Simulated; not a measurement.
# The valence band of GaSe as photoemission sees it, part 2 of 3

Aim: the valence spectrum of GaSe from He I to hard X-rays, and which orbitals make each feature.

DFT, PBEsol, plane-wave PAW, default files, scalar-relativistic (the session's first sound run).

So far. Step 2 (The base run): At this level the gap is 1.11 eV on the path.

The database entry behind the starting cell differs from later determinations by our own check (a about 0.4 % short), so it need not match the best structure at ambient conditions.

## Step 3: With spin–orbit coupling

This step: DFT, PBEsol, plane-wave PAW, default files, with spin-orbit coupling.

Spin–orbit coupling splits and shifts levels of heavy atoms, so the bands are solved again with spinors.

Input file input.yaml:

```yaml
crystal:
  lattice:
    - [3.742, 0.0, 0.0]
    - [-1.871, 3.240667061, 0.0]
    - [0.0, 0.0, 15.919]
  atoms:
    - { symbol: Se, position: [0.6666666667, 0.3333333333, 0.4] }
    - { symbol: Se, position: [0.3333333333, 0.6666666667, 0.9] }
    - { symbol: Se, position: [0.6666666667, 0.3333333333, 0.1] }
    - { symbol: Se, position: [0.3333333333, 0.6666666667, 0.6] }
    - { symbol: Ga, position: [0.6666666667, 0.3333333333, 0.823] }
    - { symbol: Ga, position: [0.3333333333, 0.6666666667, 0.323] }
    - { symbol: Ga, position: [0.6666666667, 0.3333333333, 0.677] }
    - { symbol: Ga, position: [0.3333333333, 0.6666666667, 0.177] }
kpoints:
  mp_grid: { grid: [6, 6, 2] }
  band_path:
    path:
      - [[0.0, 0.0, 0.0], [0.5, 0.0, 0.0], [0.333333, 0.333333, 0.0], [0.0, 0.0, 0.0], [0.0, 0.0, 0.5], [0.5, 0.0, 0.5], [0.333333, 0.333333, 0.5], [0.0, 0.0, 0.5]]
      - [[0.5, 0.0, 0.5], [0.5, 0.0, 0.0]]
      - [[0.333333, 0.333333, 0.5], [0.333333, 0.333333, 0.0]]
    npoints: 10
scf:
  occupations: { method: fermi_dirac, width: 0.02 }
  n_extra_bands: 40
hamiltonian:
  xc: pbesol
  pseudopotentials: { kind: paw_fr }
output:
  forces: true
  stress: true
  dos:
    projected: true
    de: 0.05
    e_range: [-30, 12]
    nscf_kmesh: { grid: [12, 12, 4] }
    method: { smearing: { sigma: 0.08, scheme: gaussian } }
  fatbands: true
magnetization:
  noncollinear: true
  spin_orbit: true
```

On the command line:

```console
$ dft run input.yaml --threads 4 --pin off --max-ram 8192MiB --backend cpu --events-out ev --progress --plain --runs-dir out
```

Numbers of over 12 decimals in the logs are rounded to 6 here.

What it wrote:

```text
[...]
non-collinear run that drives no moment, with spin-orbit: no starting moment large enough to seed its density (crystal.atoms[].spin), no starting occupations that ask for one, no magnetisation constraint and no magnetic field, so the semilocal B_xc is pinned to zero
Crystal: 8 atoms, lattice volume = 193.043 Å³
Basis set: ecut = 420 eV, 3797 PW (Γ), exchange–correlation on 54×54×216 points (8 copies of the dense FFT grid, shifted against one another)
Bands: 156, of which v1, the nominal top of the filled ones, is band 116 counted from 1 (115 counted from 0)
Symmetry: 24 space group operations + 24 with time reversal
[...]
k-points: 14 of 72
Projection manifold: j_resolved (fully-relativistic pseudo-atomic orbitals)
[...]
SCF iter   1: F=—  HF=-36681.599748 eV  |F-HF|=—  |Δ(HF+E_count)|=         —  Δρ=6.36e-2  dr2=3.63e1  dr2_m=0.00e0 (ungated)  ethr=3.10e-3  |M|=0.00e0 ∫|m|=0.00e0 μB  |m|>n=0.0e0 m-floor=0.0e0 τ_xc=0.0e0  β_m=0.30  ⟨swp⟩=5.7  Hψ=4726  notcnv=0  defer=242
[...]
spin=Noncollinear: Resta preconditioning applied to the charge; magnetization (m_x, m_y, m_z) channels mix plain (no charge-response kernel on spin).
SCF iter   2: F=—  HF=-36675.761382 eV  |F-HF|=—  |Δ(HF+E_count)|=    5.84e0  Δρ=3.10e-2  dr2=3.08e0  dr2_m=0.00e0 (ungated)  ethr=3.10e-3  |M|=0.00e0 ∫|m|=0.00e0 μB  |m|>n=0.0e0 m-floor=0.0e0 τ_xc=0.0e0  β_m=0.36  ⟨swp⟩=3.1  Hψ=1851  notcnv=0  defer=456
[...]
SCF iter  10: F=-36674.861591 eV  HF=-36674.861591 eV  |F-HF|=3.33e-8  |Δ(HF+E_count)|=   9.24e-7  Δρ=2.69e-6  dr2=1.79e-8  dr2_m=0.00e0 (ungated)  ethr=8.62e-11  |M|=0.00e0 ∫|m|=0.00e0 μB  |m|>n=0.0e0 m-floor=0.0e0 τ_xc=0.0e0  ⟨swp⟩=10.5  Hψ=6290  notcnv=0
SCF 1 converged in 10 iterations: F = -36674.861591 eV  dr2 = 1.79e-8
[...]
NSCF: frozen V_eff on 93 k-points
[...]
SCF converged after 10 iterations
Magnetization: |M| = 0.0000 μB,  M = (+0.0000, +0.0000, +0.0000) μB
Absolute magnetization: 0.0000 μB (∫|m|)
  site 0: m = (+0.0000, +0.0000, +0.0000) μB, |m| = 0.0000 μB  (R = 1.02 Å)
  site 1: m = (+0.0000, +0.0000, +0.0000) μB, |m| = 0.0000 μB  (R = 1.02 Å)
  site 2: m = (+0.0000, +0.0000, +0.0000) μB, |m| = 0.0000 μB  (R = 1.02 Å)
  site 3: m = (+0.0000, +0.0000, +0.0000) μB, |m| = 0.0000 μB  (R = 1.02 Å)
  site 4: m = (+0.0000, +0.0000, +0.0000) μB, |m| = 0.0000 μB  (R = 0.96 Å)
  site 5: m = (+0.0000, +0.0000, +0.0000) μB, |m| = 0.0000 μB  (R = 0.96 Å)
  site 6: m = (+0.0000, +0.0000, +0.0000) μB, |m| = 0.0000 μB  (R = 0.96 Å)
  site 7: m = (+0.0000, +0.0000, +0.0000) μB, |m| = 0.0000 μB  (R = 0.96 Å)
Free energy (F): -36674.861591 eV
[...]
Internal energy: -36674.861591 eV  (E = F + TS)
E sigma→0 (E₀):  -36674.861591 eV
Fermi energy:    7.863485 eV
[...]
--- Forces (eV/Å), atoms counted from 1 ---
  atom   1  Se    -0.00000000    -0.00000000    -0.41493345
  atom   2  Se    -0.00000000     0.00000000    -0.41493345
  atom   3  Se    -0.00000000    -0.00000000     0.41493345
  atom   4  Se    -0.00000000     0.00000000     0.41493345
  atom   5  Ga     0.00000000     0.00000000     1.23583365
  atom   6  Ga     0.00000000     0.00000000     1.23583365
  atom   7  Ga     0.00000000     0.00000000    -1.23583365
  atom   8  Ga     0.00000000     0.00000000    -1.23583365
  max |Σ_I F_I| component: 2.22e-16 eV/Å
--- Stress (GPa, compression-positive) ---
       -0.814804       0.000000       0.000000
        0.000000      -0.814804       0.000000
        0.000000       0.000000       2.032804
  P = ⅓ Tr σ = 0.1344 GPa (1.344 kbar)
--- Band table (eV; the first three rows and the last of 14) ---
  k-point 0: bands = [... 112 lower, 6.5302, 6.5302, 7.3254, 7.3254, 8.4047, 8.4047, 9.4509, 9.4509, ... 36 higher]
  k-point 1: bands = [... 112 lower, 6.4863, 6.4863, 6.4863, 6.4863, 9.0616, 9.0616, 9.0616, 9.0616, ... 36 higher]
  k-point 2: bands = [... 112 lower, 6.1000, 6.1000, 6.9940, 6.9940, 9.7251, 9.7251, 9.7638, 9.7638, ... 36 higher]
  k-point 13: bands = [... 112 lower, 5.3609, 5.3609, 5.4033, 5.4033, 8.7917, 8.7917, 8.8263, 8.8263, ... 36 higher]
```

The job ended after 8.1 min (4 threads of Arm Neoverse V2, shared host; peak memory 3.5 GiB; 32 min of CPU time).

Numbers from this step:

- free energy: -36674.8616 eV
- Fermi energy: 7.863 eV
- pressure: 0.1344 GPa
- gap on the k-mesh: 1.079 eV
- gap on the path: 1.079 eV
- least direct gap on the path: 1.079 eV

Electronic bands along the path, in eV, zero at the valence-band maximum; v1 is the highest filled band, c1 the lowest empty one:

| point | v4 | v3 | v2 | v1 | c1 | c2 | c3 | c4 |
| --- | --- | --- | --- | --- | --- | --- | --- | --- |
| Γ | -0.80 | -0.80 | 0.00 | 0.00 | 1.08 | 1.08 | 2.13 | 2.13 |
| M | -2.11 | -2.11 | -1.95 | -1.95 | 1.14 | 1.14 | 1.18 | 1.18 |
| K | -2.19 | -2.19 | -2.19 | -2.19 | 1.22 | 1.22 | 1.84 | 1.84 |
| Γ | -0.80 | -0.80 | 0.00 | 0.00 | 1.08 | 1.08 | 2.13 | 2.13 |
| A | -0.84 | -0.84 | -0.84 | -0.84 | 1.74 | 1.74 | 1.74 | 1.74 |
| L | -2.16 | -2.16 | -2.16 | -2.16 | 1.40 | 1.40 | 1.40 | 1.40 |
| H | -1.97 | -1.97 | -1.92 | -1.92 | 1.47 | 1.47 | 1.50 | 1.50 |
| A | -0.84 | -0.84 | -0.84 | -0.84 | 1.74 | 1.74 | 1.74 | 1.74 |
| jump to L | -2.16 | -2.16 | -2.16 | -2.16 | 1.40 | 1.40 | 1.40 | 1.40 |
| M | -2.11 | -2.11 | -1.95 | -1.95 | 1.14 | 1.14 | 1.18 | 1.18 |
| jump to H | -1.97 | -1.97 | -1.92 | -1.92 | 1.47 | 1.47 | 1.50 | 1.50 |
| K | -2.19 | -2.19 | -2.19 | -2.19 | 1.22 | 1.22 | 1.84 | 1.84 |

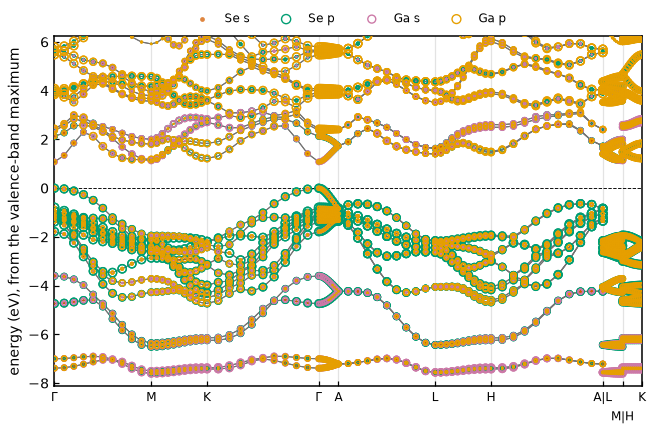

Electronic bands along the path; dots are coloured as in the legend, and their area grows with the weight.

The two runs compared:

| quantity | this run | base run | difference |
| --- | --- | --- | --- |
| gap on the path (eV) | 1.0793 | 1.1107 | -0.0314 |
| least direct gap on the path (eV) | 1.0793 | 1.1107 | -0.0314 |
| gap on the k-mesh (eV) | 1.0793 | 1.1107 | -0.0314 |

The two runs differ clearly in the gap on the k-mesh: 1.08 eV against 1.11 eV.

## Step 4: With LDA

This step: DFT, LDA, plane-wave PAW, default files, scalar-relativistic.

The run is repeated with LDA on the same cell, to see how much the levels hang on the functional.

Changes to input.yaml since step 3:

```diff
@@ -24,6 +24,6 @@
   occupations: { method: fermi_dirac, width: 0.02 }
-  n_extra_bands: 40
+  n_extra_bands: 20
 hamiltonian:
-  xc: pbesol
-  pseudopotentials: { kind: paw_fr }
+  xc: lda
+  pseudopotentials: { kind: paw }
 output:
@@ -36,6 +36,2 @@
     nscf_kmesh: { grid: [12, 12, 4] }
-    method: { smearing: { sigma: 0.08, scheme: gaussian } }
   fatbands: true
-magnetization:
-  noncollinear: true
-  spin_orbit: true
```

What it wrote:

```text
[...]
Crystal: 8 atoms, lattice volume = 193.043 Å³
Basis set: ecut = 420 eV, 3797 PW (Γ)
Bands: 78, of which v1, the nominal top of the filled ones, is band 58 counted from 1 (57 counted from 0)
Symmetry: 24 space group operations
[...]
k-points: 14 of 72
[...]
SCF iter   1: F=—  HF=-36365.148064 eV  |F-HF|=—  |Δ(HF+E_count)|=         —  Δρ=4.94e-3  dr2=2.35e-2  ethr=1.77e-3  ⟨swp⟩=6.0  Hψ=4297  notcnv=0  defer=10
[...]
SCF iter   7: F=-36365.141068 eV  HF=-36365.141068 eV  |F-HF|=1.80e-8  |Δ(HF+E_count)|=   3.58e-7  Δρ=3.60e-6  dr2=4.63e-8  ethr=8.62e-11  ⟨swp⟩=7.9  Hψ=5309  notcnv=0
SCF 1 converged in 7 iterations: F = -36365.141068 eV  dr2 = 4.63e-8
[...]
SCF converged after 7 iterations
Free energy (F): -36365.141068 eV
[...]
Internal energy: -36365.141068 eV  (E = F + TS)
E sigma→0 (E₀):  -36365.141068 eV
Fermi energy:    7.595896 eV
[...]
--- Forces (eV/Å), atoms counted from 1 ---
  atom   1  Se    -0.00000000     0.00000000    -0.57402549
  atom   2  Se    -0.00000000    -0.00000000    -0.57402549
  atom   3  Se     0.00000000     0.00000000     0.57402549
  atom   4  Se     0.00000000    -0.00000000     0.57402549
  atom   5  Ga     0.00000000    -0.00000000     1.23104201
  atom   6  Ga    -0.00000000     0.00000000     1.23104201
  atom   7  Ga     0.00000000    -0.00000000    -1.23104201
  atom   8  Ga    -0.00000000     0.00000000    -1.23104201
  max |Σ_I F_I| component: 2.22e-16 eV/Å
--- Stress (GPa, compression-positive) ---
       -2.608229       0.000000       0.000000
       -0.000000      -2.608229       0.000000
        0.000000       0.000000      -0.249162
  P = ⅓ Tr σ = -1.8219 GPa (-18.219 kbar)
--- Band table (eV; the first three rows and the last of 14) ---
  k-point 0: bands = [... 54 lower, 6.0644, 6.2076, 6.2076, 7.1076, 8.0846, 9.1834, 9.4503, 9.5194, ... 16 higher]
  k-point 1: bands = [... 54 lower, 6.1634, 6.1634, 6.1796, 6.1796, 8.7789, 8.7789, 9.4841, 9.4841, ... 16 higher]
  k-point 2: bands = [... 54 lower, 5.6708, 5.8530, 5.8576, 6.7929, 9.4393, 9.5408, 9.8076, 9.9023, ... 16 higher]
  k-point 13: bands = [... 54 lower, 4.3721, 4.3721, 5.2030, 5.2030, 8.6171, 8.6171, 9.6164, 9.6164, ... 16 higher]
```

The job ended after 24 s (4 threads; peak memory 0.99 GiB; 93 s of CPU time).

Numbers from this step:

```
free energy                  : -36365.1411 eV
Fermi energy                 : 7.596 eV
pressure                     : -1.822 GPa
gap on the k-mesh            : 0.9770 eV
gap on the path              : 0.977 eV
least direct gap on the path : 0.977 eV
```

The electronic bands at the labelled points (eV, zero at the valence-band maximum; v1 is the highest filled band, c1 the lowest empty one):

| point | v4 | v3 | v2 | v1 | c1 | c2 | c3 | c4 |
| --- | --- | --- | --- | --- | --- | --- | --- | --- |
| Γ | -1.04 | -0.90 | -0.90 | 0.00 | 0.98 | 2.08 | 2.34 | 2.41 |
| M | -2.31 | -2.14 | -2.08 | -1.94 | 1.08 | 1.19 | 1.82 | 1.96 |
| K | -2.34 | -2.34 | -2.16 | -2.16 | 1.24 | 1.87 | 2.72 | 2.72 |
| Γ | -1.04 | -0.90 | -0.90 | 0.00 | 0.98 | 2.08 | 2.34 | 2.41 |
| A | -0.94 | -0.94 | -0.93 | -0.93 | 1.67 | 1.67 | 2.38 | 2.38 |
| L | -2.23 | -2.23 | -2.16 | -2.16 | 1.39 | 1.39 | 1.61 | 1.61 |
| H | -2.73 | -2.73 | -1.91 | -1.91 | 1.51 | 1.51 | 2.51 | 2.51 |
| A | -0.94 | -0.94 | -0.93 | -0.93 | 1.67 | 1.67 | 2.38 | 2.38 |
| jump to L | -2.23 | -2.23 | -2.16 | -2.16 | 1.39 | 1.39 | 1.61 | 1.61 |
| M | -2.31 | -2.14 | -2.08 | -1.94 | 1.08 | 1.19 | 1.82 | 1.96 |
| jump to H | -2.73 | -2.73 | -1.91 | -1.91 | 1.51 | 1.51 | 2.51 | 2.51 |
| K | -2.34 | -2.34 | -2.16 | -2.16 | 1.24 | 1.87 | 2.72 | 2.72 |

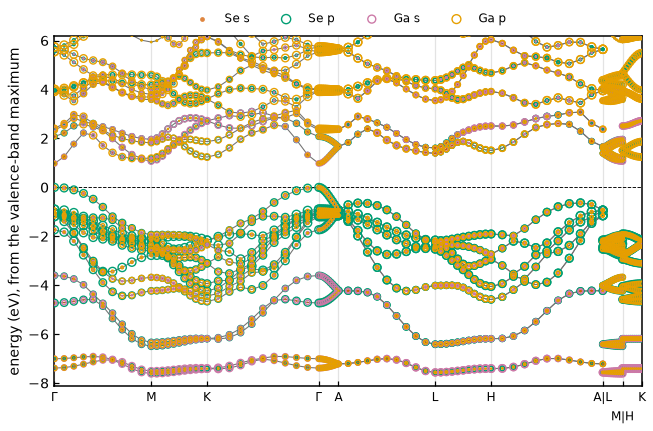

Electronic bands along the path; dots are coloured as in the legend, and their area grows with the weight.

Side by side:

| quantity | this run | base run | difference |
| --- | --- | --- | --- |
| gap on the path (eV) | 0.977 | 1.1107 | -0.134 |
| least direct gap on the path (eV) | 0.977 | 1.1107 | -0.134 |
| gap on the k-mesh (eV) | 0.97703 | 1.1107 | -0.134 |

One result that differs is the gap on the k-mesh, 0.977 eV against 1.11 eV.

At this level the gap is 0.98 eV on the path.

## Step 5: A coarser DOS mesh

This step: DFT, PBEsol, plane-wave PAW, default files, scalar-relativistic.

A coarser mesh is cheaper; this run shows what it does to the DOS.

input.yaml, the sections that differ from step 4:

```yaml
kpoints:
  mp_grid: { grid: [6, 6, 2] }
hamiltonian:
  xc: pbesol
  pseudopotentials: { kind: paw }
output:
  forces: true
  stress: true
  dos:
    projected: true
    de: 0.05
    e_range: [-30, 12]
    nscf_kmesh: { grid: [6, 6, 2] }
# crystal, scf: as in step 4
```

What it wrote:

```text
[...]
Crystal: 8 atoms, lattice volume = 193.043 Å³
Basis set: ecut = 420 eV, 3797 PW (Γ), exchange–correlation on 54×54×216 points (8 copies of the dense FFT grid, shifted against one another)
Bands: 78, of which v1, the nominal top of the filled ones, is band 58 counted from 1 (57 counted from 0)
Symmetry: 24 space group operations
[...]
k-points: 14 of 72
[...]
SCF iter   1: F=—  HF=-36673.934017 eV  |F-HF|=—  |Δ(HF+E_count)|=         —  Δρ=2.79e-3  dr2=1.64e-2  ethr=1.77e-3  ⟨swp⟩=6.0  Hψ=4376  notcnv=0  defer=10
[...]
SCF iter   7: F=-36673.929002 eV  HF=-36673.929002 eV  |F-HF|=7.69e-8  |Δ(HF+E_count)|=   9.95e-7  Δρ=4.10e-6  dr2=3.92e-8  ethr=8.62e-11  ⟨swp⟩=7.9  Hψ=5326  notcnv=0
SCF 1 converged in 7 iterations: F = -36673.929002 eV  dr2 = 3.92e-8
[...]
SCF converged after 7 iterations
Free energy (F): -36673.929002 eV
[...]
Internal energy: -36673.929002 eV  (E = F + TS)
E sigma→0 (E₀):  -36673.929002 eV
Fermi energy:    7.845697 eV
[...]
--- Forces (eV/Å), atoms counted from 1 ---
  atom   1  Se    -0.00000000    -0.00000000    -0.41655658
  atom   2  Se    -0.00000000    -0.00000000    -0.41655658
  atom   3  Se    -0.00000000    -0.00000000     0.41655658
  atom   4  Se    -0.00000000     0.00000000     0.41655658
  atom   5  Ga    -0.00000000     0.00000000     1.23885321
  atom   6  Ga    -0.00000000     0.00000000     1.23885321
  atom   7  Ga     0.00000000    -0.00000000    -1.23885321
  atom   8  Ga    -0.00000000    -0.00000000    -1.23885321
  max |Σ_I F_I| component: 4.44e-16 eV/Å
--- Stress (GPa, compression-positive) ---
       -0.827559      -0.000000       0.000000
        0.000000      -0.827559       0.000000
        0.000000       0.000000       2.030928
  P = ⅓ Tr σ = 0.1253 GPa (1.253 kbar)
--- Band table (eV; the first three rows and the last of 14) ---
  k-point 0: bands = [... 54 lower, 6.2422, 6.3848, 6.3848, 7.2916, 8.4024, 9.4505, 9.6986, 9.7764, ... 16 higher]
  k-point 1: bands = [... 54 lower, 6.3408, 6.3408, 6.3949, 6.3949, 9.0589, 9.0589, 9.7351, 9.7351, ... 16 higher]
  k-point 2: bands = [... 54 lower, 5.8481, 6.0335, 6.0455, 6.9794, 9.7253, 9.7659, 10.0779, 10.1207, ... 16 higher]
  k-point 13: bands = [... 54 lower, 4.5650, 4.5650, 5.3803, 5.3803, 8.8090, 8.8090, 9.8830, 9.8830, ... 16 higher]
```

It took 4.9 s on 4 threads; peak memory 0.7 GiB; 18 s of CPU time.

This step gave:

| Quantity | Value |
| --- | --- |
| free energy | -36673.9290 eV |
| Fermi energy | 7.846 eV |
| pressure | 0.1253 GPa |
| gap on the k-mesh | 1.111 eV |

Simulated valence spectra by photon energy, shown to 13 eV, since a deeper line would dwarf them at some energies; the 100 % can be that line's tail at the edge; this run's widths, added to any smearing of the DOS itself: Gaussian 0.2 eV, Lorentzian 0.2 eV plus 0.08 an eV of depth. Intensity against binding energy, zero at the valence-band maximum; values in % of the maximum within 13 eV:

| binding energy (eV) | 21.2 eV | 100 eV | 1486.7 eV | 5414.7 eV |
| --- | --- | --- | --- | --- |
| -1 | 1.60 | 1.54 | 2.25 | 1.85 |
| 0 | 4.38 | 2.03 | 4.52 | 4.19 |
| 1 | 34.8 | 5.39 | 27.6 | 28.4 |
| 2 | 97.1 | 11.9 | 74.1 | 76.5 |
| 3 | 73.2 | 10.0 | 57.4 | 59.4 |
| 4 | 44.9 | 8.04 | 39.4 | 42.9 |
| 5 | 16.0 | 6.14 | 19.8 | 24.3 |
| 6 | 19.2 | 7.85 | 25.7 | 33.0 |
| 7 | 14.6 | 10.6 | 32.4 | 48.1 |
| 8 | 4.47 | 8.70 | 13.3 | 15.4 |
| 9 | 1.44 | 10.4 | 9.81 | 7.60 |
| 10 | 0.789 | 14.9 | 12.7 | 8.86 |
| 11 | 0.520 | 24.0 | 21.0 | 16.3 |
| 12 | - | 47.3 | 49.7 | 51.4 |

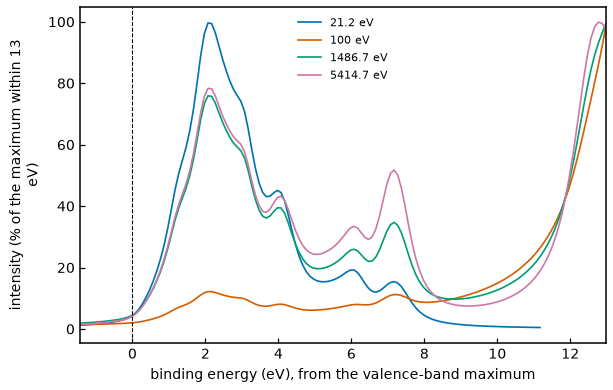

Intensity, plotted against binding energy.

Spectra as before, but with a recipe of its own (widths, and in some runs the light), which changes peak heights and what is resolved: Gaussian 0.2 eV, Lorentzian 0.2 eV plus 0.08 times the binding energy, unpolarised light, analyser at 54.7°, Fermi edge at 77 K; some photon energies differ too.

The two runs compared:

| quantity | this run | base run | difference |
| --- | --- | --- | --- |
| gap on the k-mesh (eV) | 1.1107 | 1.1107 | -1.2e-14 |

(Part 2 of 3 ends here.)

[Logs are printed without paths, hosts, clocks, repeated set-up lines and the standing remarks that a program may print on its own settings, such as how far it seeks lower states.]

[Hosts, paths, dates, database ids (printed as entryN), source tags and the programs' standing remarks are cut or masked in the printed files.]

[Maps of the electrostatic potential energy from the program leave out the sawtooth potential of an applied field or a dipole correction, so their vacuum need not be flat; work functions include it.]

[Peak lists hold at most the 14 tallest peaks of each spectrum; further lines can be left out.]
